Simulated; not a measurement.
# The crystal structure of Ti₂FeS₄

Ti₂FeS₄ (space group C2/m, No. 12); a = 12.835 Å, b = 3.360 Å, c = 5.903 Å and β = 116.9°. The picture shows the structure after relaxing cell and atoms with PBE.

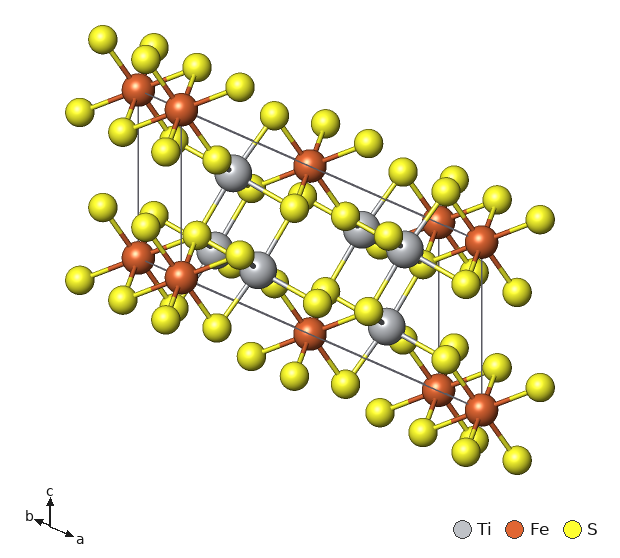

Thin lines mark the conventional cell. Atoms beyond the cell are drawn where they complete the neighbours of those inside.

**By how many S atoms is Ti surrounded, and in which shape?** Six S, at the corners of an octahedron, 2.42–2.48 Å away.

**How many S atoms surround each Fe, and how are they arranged?** Six S, at the corners of an octahedron, 2.34–2.41 Å away.

The run (cell relaxation, PBE, spin-polarised, Ti2FeS4, 7 atoms, k-mesh 10×10×6, cutoff 420 eV) took 2.3 min on 4 threads of Arm Neoverse V2, shared host.
